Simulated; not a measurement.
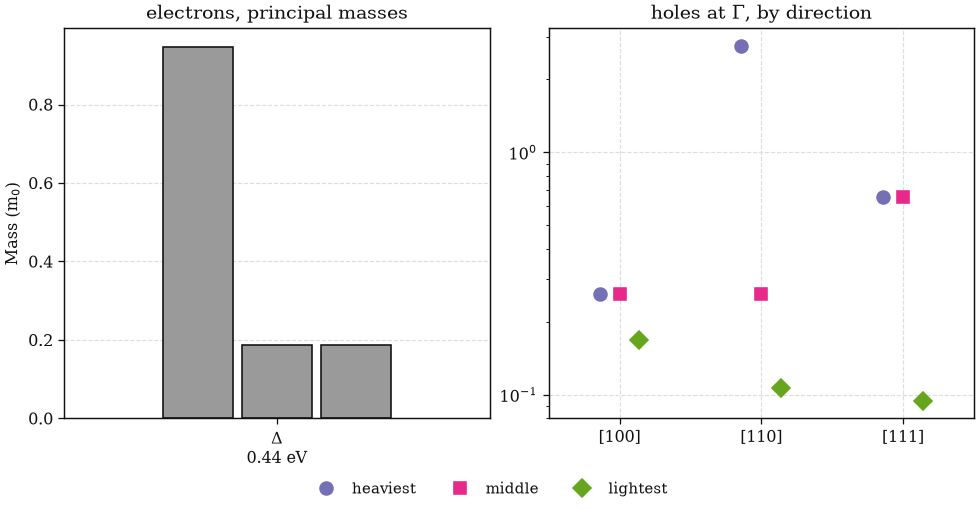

Effective masses at the band extrema of diamond-type Si, space group Fd-3m, 2 atoms in the primitive cell, in a cell relaxed beforehand (cubic a = 5.402 Å), in units of the free-electron mass, from finite differences of the levels. Left, the three principal masses of each conduction valley, with its energy above the valence top; right, the masses of the bands that meet at the valence top. Δ is the valley on the line from Γ to X.

Level of theory: LDA, all-electron LAPW, no spin polarisation, no spin-orbit coupling, 8×8×8 k mesh, fixed occupations.

Question: What are the masses of the lowest valley?

Answer: It lies at Δ, 0.44 eV above the valence top, with one mass of 0.947 and two of 0.188. Its 6 equivalent valleys give a density-of-states mass N^(2/3) (m1 m2 m3)^(1/3) = 1.06, and averaged over them a conductivity mass 3/(1/m1 + 1/m2 + 1/m3) = 0.257.

Question: How do the hole masses depend on direction?

Answer: Along [100] 0.26, 0.26 and 0.168; along [110] 2.75, 0.26 and 0.106; along [111] 0.656, 0.656 and 0.0946.

LDA, GGA and most meta-GGA functionals understate gaps. Without spin-orbit coupling the bands that meet at the top aren't the heavy and light holes of experiment. An understated gap makes light masses too light.

Cost: a run of the calculation behind this (2 atoms in its input) took 7 s on one thread of Arm Neoverse V1, with a peak memory of 0.22 GiB. Command: `dft run input.yaml --threads 1 --pin off --max-ram 3072MiB --backend cpu --events-out ev --progress --plain --runs-dir out`. The host was shared, so the time is rough. The program was a development build.
